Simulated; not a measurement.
# Rb2PtF6 (P-3m1): the host for defect calculations, part 2 of 3

Before any defect goes in: Rb2PtF6 (P-3m1) at rest, and how it screens a charge.

Plane-wave PAW DFPT, PBEsol; dielectric tensors, Born charges and zone-centre modes of the host; PAW set soft_1 (the session's first sound run).

So far. Step 2 (Dielectric tensors of the host): The principal values of the electronic dielectric tensor are 2.36, 2.49 and 2.49. The principal values of the static dielectric tensor are 6.36, 6.36 and 7.28.

## 3. Defect free supercell relaxed in its symmetry

This step: plane-wave PAW DFT, PBEsol; relaxation of the defect-free supercell in its symmetry; PAW set soft_1.

System of this step: Rb2PtF6 (P-3m1). It takes space group P-3m1 (No. 164, trigonal). Conventional cell: a = 5.948 Å, b = 5.948 Å, c = 4.812 Å, α = 90.00°, β = 90.00°, γ = 120.00°. Nearest to Rb lie 12 F at 2.99 to 3.02 Å. Nearest to Pt lie 6 F at 1.95 Å. Nearest to F lie 1 Pt at 1.95 Å and 4 Rb at 2.99 to 3.02 Å. Nearest to F lie 1 Pt at 1.95 Å and 4 Rb at 2.99 to 3.02 Å. Farther neighbours and most contacts between anions are not listed.

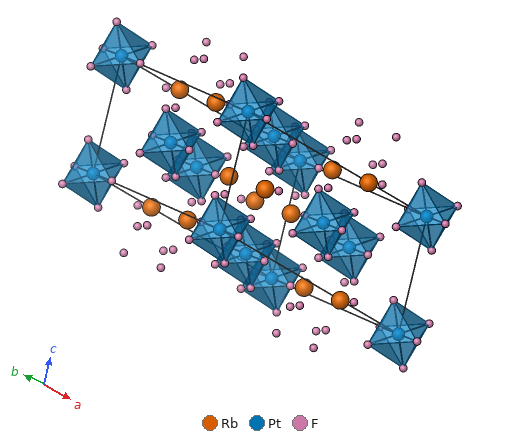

The cell of this step (rubidium orange, platinum blue, fluorine pink). Some periodic images of atoms are drawn too.

The input, pristine.symmetric/input.yaml:

```yaml
crystal:
  lattice:
    - [-8.9217034394, 5.1509479403, 4.81179522]
    - [8.9217034394, -5.1509479403, 4.81179522]
    - [2.9739011799, 5.1509478824, -4.81179522]
  atoms:
    - { symbol: Rb, position: [0.1908979108, 0.0242312441, 0.5] }
    - { symbol: Rb, position: [0.1908979108, 0.5242312441, 0.0] }
    - { symbol: Rb, position: [0.6908979108, 0.0242312441, 0.0] }
    - { symbol: Rb, position: [0.6908979108, 0.5242312441, 0.5] }
    - { symbol: Rb, position: [0.3091020892, 0.4757687559, 0.5] }
    - { symbol: Rb, position: [0.3091020892, 0.9757687559, 0.0] }
    - { symbol: Rb, position: [0.8091020892, 0.4757687559, 0.0] }
    - { symbol: Rb, position: [0.8091020892, 0.9757687559, 0.5] }
    - { symbol: Pt, position: [0.0, 0.0, 0.0] }
    - { symbol: Pt, position: [0.0, 0.5, 0.5] }
    - { symbol: Pt, position: [0.5, 0.0, 0.5] }
    - { symbol: Pt, position: [0.5, 0.5, 0.0] }
    - { symbol: F, position: [0.4699147113, 0.3109678851, 0.0] }
    - { symbol: F, position: [0.4699147113, 0.8109678851, 0.5] }
    - { symbol: F, position: [0.9699147113, 0.3109678851, 0.5] }
    - { symbol: F, position: [0.9699147113, 0.8109678851, 0.0] }
    - { symbol: F, position: [0.231494472, 0.3109678851, 0.7615797607] }
    - { symbol: F, position: [0.231494472, 0.8109678851, 0.2615797607] }
    - { symbol: F, position: [0.731494472, 0.3109678851, 0.2615797607] }
    - { symbol: F, position: [0.731494472, 0.8109678851, 0.7615797607] }
    - { symbol: F, position: [0.4699147113, 0.0493881244, 0.7384202393] }
    - { symbol: F, position: [0.4699147113, 0.5493881244, 0.2384202393] }
    - { symbol: F, position: [0.9699147113, 0.0493881244, 0.2384202393] }
    - { symbol: F, position: [0.9699147113, 0.5493881244, 0.7384202393] }
    - { symbol: F, position: [0.0300852887, 0.1890321149, 0.0] }
    - { symbol: F, position: [0.0300852887, 0.6890321149, 0.5] }
    - { symbol: F, position: [0.5300852887, 0.1890321149, 0.5] }
    - { symbol: F, position: [0.5300852887, 0.6890321149, 0.0] }
    - { symbol: F, position: [0.268505528, 0.1890321149, 0.2384202393] }
    - { symbol: F, position: [0.268505528, 0.6890321149, 0.7384202393] }
    - { symbol: F, position: [0.768505528, 0.1890321149, 0.7384202393] }
    - { symbol: F, position: [0.768505528, 0.6890321149, 0.2384202393] }
    - { symbol: F, position: [0.0300852887, 0.4506118756, 0.2615797607] }
    - { symbol: F, position: [0.0300852887, 0.9506118756, 0.7615797607] }
    - { symbol: F, position: [0.5300852887, 0.4506118756, 0.7615797607] }
    - { symbol: F, position: [0.5300852887, 0.9506118756, 0.2615797607] }
basis:
  ecutwfc: 420
  xc_grid: 2
hamiltonian:
  xc: pbesol
  pseudopotentials: { kind: paw, paw: { folder: soft_1 }, xc_functional: pbe }
kpoints:
  mp_grid: { grid: [1, 1, 1] }
scf:
  occupations: { method: fermi_dirac, width: 0.01 }
  max_iter: 100
  lower_state_search: "off"
output:
  forces: true
relax:
  f_tol: 0.015
  max_steps: 60
  escape_saddle: false
checkpoint:
  write: "../pristine.symmetric.run"
  compress: false
  write_wavefunctions: false
  write_every: 100000
```

Started as:

```bash
dft run input.yaml --threads 8 --pin off --max-ram 17899MiB --backend cpu --events-out ev --progress --plain --runs-dir out
```

Numbers of over 12 decimals in the logs are rounded to 6 here.

The program printed:

```text
[...]
Crystal: 36 atoms, lattice volume = 589.672 Å³
Basis set: ecut = 420 eV, 11481 PW (Γ), exchange–correlation on 160×160×108 points (8 copies of the dense FFT grid, shifted against one another)
Bands: 192, of which v1, the nominal top of the filled ones, is band 156 counted from 1 (155 counted from 0)
Symmetry: 16 space group operations
[...]
k-points: 1
[...]
SCF iter   1: F=—  HF=-94528.958268 eV  |F-HF|=—  |Δ(HF+E_count)|=         —  Δρ=1.38e-1  dr2=8.70e1  ethr=3.10e-3  ⟨swp⟩=6.0  Hψ=738  notcnv=0  defer=8
[...]
SCF iter  10: F=-94499.173893 eV  HF=-94499.173893 eV  |F-HF|=5.59e-7  |Δ(HF+E_count)|=   7.09e-6  Δρ=9.62e-6  dr2=5.35e-7  ethr=1.80e-9  ⟨swp⟩=4.0  Hψ=530  notcnv=0
SCF 1 converged in 10 iterations: F = -94499.173893 eV  dr2 = 5.35e-7
[...]
relax step   1: F+E_penalty+E_count = -94499.17389339 eV  Δ(F+E_penalty+E_count) = +0.000e0 eV  max|allowed force component| = 1.226e-2 eV/Å  Δτ_max = 0.0000 Å  (10 SCF iters, dr2 threshold 5.63e-6 eV, accepted)
[...]
iter 1 solved again at ethr=1.70e-10 eV; its pass at ethr=3.10e-3 eV (dr2=5.31e-7 eV) is discarded
[...]
SCF iter   3: F=-94499.173894 eV  HF=-94499.173893 eV  |F-HF|=4.58e-8  |Δ(HF+E_count)|=   2.99e-7  Δρ=3.33e-6  dr2=6.68e-8  ethr=3.21e-11  ⟨swp⟩=4.0  Hψ=556  notcnv=0
SCF 2 converged in 3 iterations: F = -94499.173894 eV  dr2 = 6.68e-8
relax step   2: F+E_penalty+E_count = -94499.17389355 eV  Δ(F+E_penalty+E_count) = -1.605e-7 eV  max|allowed force component| = 1.229e-2 eV/Å  Δτ_max = 0.0000 Å  (3 SCF iters, accepted)
SCF converged after 3 iterations
Free energy (F): -94499.173894 eV
[...]
Internal energy: -94499.173894 eV  (E = F + TS)
E sigma→0 (E₀):  -94499.173894 eV
Fermi energy:    5.597808 eV
[...]
--- Forces (eV/Å), atoms counted from 1 ---
  atom   1  Rb    -0.00112399     0.00064894    -0.00545540
  atom   2  Rb    -0.00112399     0.00064894    -0.00545540
  atom   3  Rb    -0.00112399     0.00064894    -0.00545540
  atom   4  Rb    -0.00112399     0.00064894    -0.00545540
  atom   5  Rb     0.00112399    -0.00064894     0.00545540
  atom   6  Rb     0.00112399    -0.00064894     0.00545540
  atom   7  Rb     0.00112399    -0.00064894     0.00545540
  atom   8  Rb     0.00112399    -0.00064894     0.00545540
  atom   9  Pt    -0.00000000    -0.00000000    -0.00000000
  atom  10  Pt    -0.00000000    -0.00000000    -0.00000000
  atom  11  Pt     0.00000000     0.00000000    -0.00000000
  atom  12  Pt    -0.00000000     0.00000000    -0.00000000
  atom  13  F      0.00543688    -0.00313898    -0.01228671
  atom  14  F      0.00543688    -0.00313898    -0.01228671
  atom  15  F      0.00543688    -0.00313898    -0.01228671
  atom  16  F      0.00543688    -0.00313898    -0.01228671
  atom  17  F     -0.00722056     0.00714507    -0.00044234
  atom  18  F     -0.00722056     0.00714507    -0.00044234
  atom  19  F     -0.00722056     0.00714507    -0.00044234
  atom  20  F     -0.00722056     0.00714507    -0.00044234
  atom  21  F     -0.00979809     0.00268065    -0.00044234
  atom  22  F     -0.00979809     0.00268065    -0.00044234
  atom  23  F     -0.00979809     0.00268065    -0.00044234
  atom  24  F     -0.00979809     0.00268065    -0.00044234
  atom  25  F     -0.00543688     0.00313898     0.01228671
  atom  26  F     -0.00543688     0.00313898     0.01228671
  atom  27  F     -0.00543688     0.00313898     0.01228671
  atom  28  F     -0.00543688     0.00313898     0.01228671
  atom  29  F      0.00722056    -0.00714507     0.00044234
  atom  30  F      0.00722056    -0.00714507     0.00044234
  atom  31  F      0.00722056    -0.00714507     0.00044234
  atom  32  F      0.00722056    -0.00714507     0.00044234
  atom  33  F      0.00979809    -0.00268065     0.00044234
  atom  34  F      0.00979809    -0.00268065     0.00044234
  atom  35  F      0.00979809    -0.00268065     0.00044234
  atom  36  F      0.00979809    -0.00268065     0.00044234
  max |Σ_I F_I| component: 3.48e-17 eV/Å
--- Relaxed structure (2 steps of the walk, 2 accepted, 0 SCFs on fresh bases) ---
  F+E_penalty+E_count = -94499.17389355 eV   max|allowed force component| = 1.229e-2 eV/Å
  atoms:
    - { symbol: Rb, position: [0.190898, 0.024231, 0.5] }
    - { symbol: Rb, position: [0.190898, 0.524231, 0.0] }
    - { symbol: Rb, position: [0.6908979108, 0.024231, 0.0] }
    - { symbol: Rb, position: [0.6908979108, 0.5242312441, 0.5] }
    - { symbol: Rb, position: [0.3091020892, 0.475769, 0.5] }
    - { symbol: Rb, position: [0.309102, 0.975769, 0.0] }
    - { symbol: Rb, position: [0.8091020892, 0.4757687559, 0.0] }
    - { symbol: Rb, position: [0.809102, 0.975769, 0.500000] }
    - { symbol: Pt, position: [0.0, 0.0, 0.0] }
    - { symbol: Pt, position: [4.323477847190113e-18, 0.5, 0.500000] }
    - { symbol: Pt, position: [0.5, -2.7755575615628914e-17, 0.5] }
    - { symbol: Pt, position: [0.5, 0.5, 0.0] }
    - { symbol: F, position: [0.469915, 0.310968, 6.938893903907228e-17] }
    - { symbol: F, position: [0.469915, 0.810968, 0.5] }
    - { symbol: F, position: [0.9699147113, 0.310968, 0.500000] }
    - { symbol: F, position: [0.969915, 0.810968, 1.1102230246251565e-16] }
    - { symbol: F, position: [0.231494472, 0.310968, 0.7615797607] }
    - { symbol: F, position: [0.231494472, 0.810968, 0.261580] }
    - { symbol: F, position: [0.731494472, 0.310968, 0.261580] }
    - { symbol: F, position: [0.731494, 0.8109678851, 0.761580] }
    - { symbol: F, position: [0.4699147113, 0.049388, 0.7384202393] }
    - { symbol: F, position: [0.469915, 0.549388, 0.238420] }
    - { symbol: F, position: [0.9699147113, 0.049388, 0.238420] }
    - { symbol: F, position: [0.969915, 0.549388, 0.738420] }
    - { symbol: F, position: [0.030085, 0.1890321149, -1.3877787807814457e-17] }
    - { symbol: F, position: [0.030085, 0.689032, 0.500000] }
    - { symbol: F, position: [0.530085, 0.189032, 0.500000] }
    - { symbol: F, position: [0.530085, 0.689032, 1.3877787807814457e-17] }
    - { symbol: F, position: [0.268506, 0.1890321149, 0.238420] }
    - { symbol: F, position: [0.268506, 0.6890321149, 0.738420] }
    - { symbol: F, position: [0.768505528, 0.189032, 0.738420] }
    - { symbol: F, position: [0.768506, 0.689032, 0.238420] }
    - { symbol: F, position: [0.030085, 0.450612, 0.2615797607] }
    - { symbol: F, position: [0.030085, 0.950612, 0.761580] }
    - { symbol: F, position: [0.530085, 0.450612, 0.761580] }
    - { symbol: F, position: [0.530085, 0.950612, 0.2615797607] }
```

The job ended after 4.4 s (8 threads of Arm Neoverse N1, shared host; peak memory 0.79 GiB).

No atom moved by 0.005 Å in the relaxation.

## 4. Defect free supercell relaxed from displaced atoms

This step: plane-wave PAW DFT, PBEsol; relaxation of the defect-free supercell from random displacements, a test of the host's stability; PAW set soft_1.

pristine.rattled/input.yaml, as its differences from pristine.symmetric/input.yaml of step 3:

```diff
@@ -58,6 +58,6 @@
   f_tol: 0.015
-  max_steps: 60
-  escape_saddle: false
+  max_steps: 120
+  random_displacement: { amplitude: 0.06, seed: 5093 }
 checkpoint:
-  write: "../pristine.symmetric.run"
+  write: "../pristine.rattled.run"
   compress: false
```

The program printed:

```text
[...]
Crystal: 36 atoms, lattice volume = 589.672 Å³
Basis set: ecut = 420 eV, 11481 PW (Γ), exchange–correlation on 160×160×108 points (8 copies of the dense FFT grid, shifted against one another)
Bands: 192, of which v1, the nominal top of the filled ones, is band 156 counted from 1 (155 counted from 0)
Symmetry: 1 space group operations
k-points: 1
[...]
SCF iter   1: F=—  HF=-94528.446768 eV  |F-HF|=—  |Δ(HF+E_count)|=         —  Δρ=1.38e-1  dr2=8.79e1  ethr=3.10e-3  ⟨swp⟩=6.0  Hψ=739  notcnv=0  defer=14
[...]
SCF iter  12: F=-94498.512190 eV  HF=-94498.512190 eV  |F-HF|=2.56e-7  |Δ(HF+E_count)|=   1.61e-6  Δρ=8.79e-6  dr2=3.24e-7  ethr=1.80e-9  ⟨swp⟩=2.0  Hψ=637  notcnv=0
SCF 1 converged in 12 iterations: F = -94498.512190 eV  dr2 = 3.24e-7
[...]
relax step   1: F+E_penalty+E_count = -94498.51218983 eV  Δ(F+E_penalty+E_count) = +0.000e0 eV  max|allowed force component| = 2.570e0 eV/Å  Δτ_max = 0.0000 Å  (12 SCF iters, dr2 threshold 5.63e-6 eV, accepted)
[... the SCF cycles and remarks between the steps are left out from here to the last step ...]
relax step   2: F+E_penalty+E_count = -94499.04836989 eV  Δ(F+E_penalty+E_count) = -5.362e-1 eV  max|allowed force component| = 9.106e-1 eV/Å  Δτ_max = 0.1574 Å  (8 SCF iters, dr2 threshold 1.00e-4 eV, accepted)
relax step   3: F+E_penalty+E_count = -94499.17295628 eV  Δ(F+E_penalty+E_count) = -1.246e-1 eV  max|allowed force component| = 2.397e-2 eV/Å  Δτ_max = 0.0996 Å  (7 SCF iters, dr2 threshold 5.18e-5 eV, accepted)
relax step   4: F+E_penalty+E_count = -94499.17296041 eV  Δ(F+E_penalty+E_count) = -4.129e-6 eV  max|allowed force component| = 2.417e-2 eV/Å  Δτ_max = 0.0000 Å  (5 SCF iters, accepted)
relax step   5: F+E_penalty+E_count = -94499.16342990 eV  Δ(F+E_penalty+E_count) = +9.531e-3 eV  max|allowed force component| = 5.817e-2 eV/Å  Δτ_max = 0.0491 Å  (8 SCF iters, rejected (line search))
SCF iter   1: F=—  HF=-94499.186832 eV  |F-HF|=—  |Δ(HF+E_count)|=         —  Δρ=5.39e-3  dr2=4.78e-2  ethr=1.61e-4  ⟨swp⟩=3.0  Hψ=323  notcnv=0  defer=28
[...]
SCF iter   8: F=-94499.174372 eV  HF=-94499.174372 eV  |F-HF|=3.49e-8  |Δ(HF+E_count)|=   1.24e-7  Δρ=4.10e-6  dr2=7.12e-8  ethr=3.21e-11  ⟨swp⟩=4.0  Hψ=607  notcnv=0
SCF 6 converged in 8 iterations: F = -94499.174372 eV  dr2 = 7.12e-8
relax step   6: F+E_penalty+E_count = -94499.17437185 eV  Δ(F+E_penalty+E_count) = -1.411e-3 eV  max|allowed force component| = 7.783e-3 eV/Å  Δτ_max = 0.0152 Å  (8 SCF iters, accepted)
SCF converged after 8 iterations
Free energy (F): -94499.174372 eV
[...]
Internal energy: -94499.174372 eV  (E = F + TS)
E sigma→0 (E₀):  -94499.174372 eV
Fermi energy:    5.603326 eV
[...]
--- Forces (eV/Å), atoms counted from 1 ---
  atom   1  Rb    -0.00241318     0.00087227    -0.00046615
  atom   2  Rb    -0.00064815     0.00352258     0.00083629
  atom   3  Rb     0.00081353     0.00120390     0.00154739
  atom   4  Rb    -0.00384105    -0.00180486    -0.00198828
  atom   5  Rb     0.00150131    -0.00324295    -0.00071953
  atom   6  Rb     0.00127022     0.00216274     0.00204063
  atom   7  Rb     0.00179527     0.00049346    -0.00067985
  atom   8  Rb     0.00055612    -0.00272109    -0.00253709
  atom   9  Pt    -0.00020506     0.00143592     0.00675053
  atom  10  Pt    -0.00001167    -0.00778302    -0.00214512
  atom  11  Pt     0.00128518     0.00078271    -0.00132332
  atom  12  Pt    -0.00361352     0.00759266    -0.00409563
  atom  13  F      0.00245497    -0.00106610     0.00350055
  atom  14  F     -0.00037664     0.00085050    -0.00104236
  atom  15  F     -0.00067754     0.00376434     0.00170228
  atom  16  F      0.00125491    -0.00049019     0.00147669
  atom  17  F      0.00253071    -0.00310645    -0.00132252
  atom  18  F      0.00104220    -0.00006337     0.00089912
  atom  19  F     -0.00205403     0.00431984     0.00063843
  atom  20  F      0.00377289    -0.00195063    -0.00284014
  atom  21  F      0.00213293    -0.00660460     0.00055401
  atom  22  F      0.00222973    -0.00224578     0.00159520
  atom  23  F      0.00167963    -0.00000693    -0.00017970
  atom  24  F      0.00111880    -0.00341002    -0.00117418
  atom  25  F      0.00129498     0.00012555    -0.00179176
  atom  26  F     -0.00028859    -0.00175368    -0.00262331
  atom  27  F     -0.00144607     0.00169728    -0.00175179
  atom  28  F      0.00057334    -0.00361716     0.00192686
  atom  29  F     -0.00097657    -0.00298085    -0.00121353
  atom  30  F     -0.00077232     0.00134231     0.00050762
  atom  31  F     -0.00471666     0.00359780     0.00122956
  atom  32  F      0.00192033    -0.00253289     0.00143239
  atom  33  F     -0.00131258     0.00075410     0.00043716
  atom  34  F     -0.00209192     0.00404963     0.00007268
  atom  35  F     -0.00173177     0.00474831     0.00109750
  atom  36  F     -0.00203923     0.00205889    -0.00034402
  max |Σ_I F_I| component: 1.05e-5 eV/Å
--- Relaxed structure (6 steps of the walk, 5 accepted, 0 SCFs on fresh bases) ---
  F+E_penalty+E_count = -94499.17437185 eV   max|allowed force component| = 7.783e-3 eV/Å
  atoms:
    - { symbol: Rb, position: [0.189688, 0.022751, 0.497850] }
    - { symbol: Rb, position: [0.189521, 0.522687, -0.002337] }
    - { symbol: Rb, position: [0.689513, 0.022622, -0.002330] }
    - { symbol: Rb, position: [0.689950, 0.522996, 0.498106] }
    - { symbol: Rb, position: [0.308820, 0.475121, 0.497934] }
    - { symbol: Rb, position: [0.308467, 0.975084, -0.002315] }
    - { symbol: Rb, position: [0.808660, 0.475160, -0.002217] }
    - { symbol: Rb, position: [0.808842, 0.975317, 0.497934] }
    - { symbol: Pt, position: [-0.001066, -0.001318, -0.002226] }
    - { symbol: Pt, position: [-0.000553, 0.499209, 0.497947] }
    - { symbol: Pt, position: [0.499269, -0.000848, 0.497768] }
    - { symbol: Pt, position: [0.498975, 0.498684, -0.002172] }
    - { symbol: F, position: [0.467618, 0.308805, -0.002830] }
    - { symbol: F, position: [0.468557, 0.809736, 0.497555] }
    - { symbol: F, position: [0.967643, 0.309089, 0.497200] }
    - { symbol: F, position: [0.967894, 0.809102, -0.002345] }
    - { symbol: F, position: [0.230577, 0.309820, 0.759383] }
    - { symbol: F, position: [0.230707, 0.809830, 0.259439] }
    - { symbol: F, position: [0.731039, 0.310640, 0.259652] }
    - { symbol: F, position: [0.730519, 0.809576, 0.759168] }
    - { symbol: F, position: [0.469785, 0.048482, 0.736776] }
    - { symbol: F, position: [0.469184, 0.547894, 0.236537] }
    - { symbol: F, position: [0.969050, 0.048012, 0.236357] }
    - { symbol: F, position: [0.969872, 0.548833, 0.736789] }
    - { symbol: F, position: [0.030007, 0.188260, -0.002149] }
    - { symbol: F, position: [0.031190, 0.689285, 0.498619] }
    - { symbol: F, position: [0.530003, 0.188588, 0.497950] }
    - { symbol: F, position: [0.530336, 0.688566, -0.001408] }
    - { symbol: F, position: [0.267399, 0.187799, 0.236356] }
    - { symbol: F, position: [0.267836, 0.687822, 0.736218] }
    - { symbol: F, position: [0.767799, 0.188499, 0.736146] }
    - { symbol: F, position: [0.767392, 0.687472, 0.236269] }
    - { symbol: F, position: [0.029064, 0.449596, 0.259165] }
    - { symbol: F, position: [0.028742, 0.949362, 0.759096] }
    - { symbol: F, position: [0.528666, 0.449407, 0.759021] }
    - { symbol: F, position: [0.528864, 0.949839, 0.258887] }
```

Elapsed: 15 s, on 8 threads; peak memory 0.79 GiB.

Relaxation path:

| step | energy less that of the first step (eV) | largest force component (eV/Å) |
| --- | --- | --- |
| 1 | 0.0000 | 2.5704 |
| 2 | -0.5362 | 0.9106 |
| 3 | -0.6608 | 0.0240 |
| 4 | -0.6608 | 0.0242 |
| 5 | -0.6512 | 0.0582 |
| 6 | -0.6622 | 0.0078 |

Relaxation step 5 was tried and not accepted.

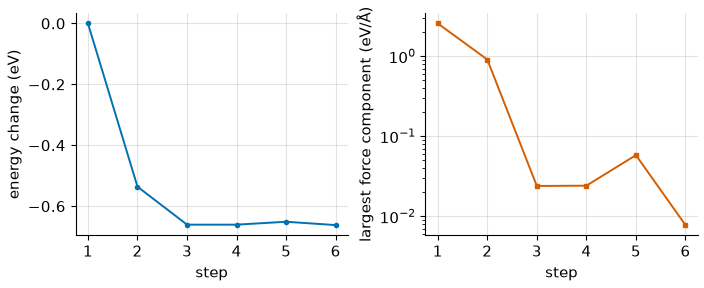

Energy and largest force along the relaxation.

The atoms that moved most (Å, from the sites as typed, ahead of the random displacement, the mean shift of all atoms taken out):

| atom | dx | dy | dz | length |
| --- | --- | --- | --- | --- |
| F26 | -0.003 | 0.007 | 0.012 | 0.014 |
| F15 | 0.004 | -0.006 | -0.008 | 0.011 |
| F13 | 0.001 | -0.005 | -0.009 | 0.011 |
| F16 | 0.003 | -0.003 | -0.009 | 0.010 |
| F28 | -0.002 | 0.006 | 0.004 | 0.008 |
| F36 | 0.004 | -0.006 | 0.002 | 0.008 |
| F25 | -0.004 | 0.003 | 0.005 | 0.007 |
| F21 | -0.003 | 0.006 | 0.002 | 0.007 |

Final coordinates:

```xyz
36
Lattice="-8.9217 5.1509 4.8118 8.9217 -5.1509 4.8118 2.9739 5.1509 -4.8118" Properties=species:S:1:pos:R:3 pbc="T T T"
Rb   -0.0088    3.4243   -1.3733
Rb    2.9655   -1.7282    3.4382
Rb   -5.9567    3.4231    3.4379
Rb   -0.0082    3.4257    3.4397
Rb    2.9645    1.7082    1.3762
Rb    5.9405   -3.4456    6.1873
Rb   -2.9820    1.7064    6.1881
Rb    2.9660    1.7073    6.1890
Pt   -0.0089   -0.0102   -0.0008
Pt    5.9396   -0.0093    0.0034
Pt   -2.9816    5.1401    0.0031
Pt   -0.0090   -0.0097    4.8110
F    -1.4253    0.8035    3.7496
F     4.5236    0.8055    3.7567
F    -4.3968    5.9532    3.7509
F    -1.4237    0.8059    8.5618
F     2.9653    3.5034   -1.0537
F     5.9383   -1.6467    3.7585
F    -2.9785    3.5029    3.7630
F     2.9630    3.5032    3.7577
F    -1.5676    5.9652   -1.0514
F     1.4057    0.8130    3.7558
F    -7.5143    5.9617    3.7566
F    -1.5652    5.9639    3.7624
F     1.4055   -0.8262    1.0606
F     7.3542   -0.8215    1.0675
F    -1.5651    4.3235    1.0617
F     1.4075   -0.8223    5.8719
F    -0.0073    1.6275    1.0530
F     5.9364    1.6289    1.0559
F    -2.9791    6.7758    1.0593
F    -0.0104    1.6287    5.8636
F     4.5226   -0.8312    1.0562
F    10.4710   -0.8320    1.0538
F     1.5501    4.3179    1.0540
F     4.5257   -0.8349    5.8695
```

The relaxation ends 18 meV an atom lower than the displaced start, with a largest force component of 0.0078 eV/Å.

(Continued in part 3 of 3.)

[Logs are printed without paths, hosts, clocks, repeated set-up lines and the standing remarks that a program may print on its own settings, such as how far it seeks lower states.]

[Hosts, paths, dates, database ids (printed as entryN), source tags and the programs' standing remarks are cut or masked in the printed files.]

[Runs of the host that timed out are not shown.]

[For some hosts the program warned that the k-mesh of the response run may be too coarse for force constants and the static dielectric constant; such warnings are not always shown.]
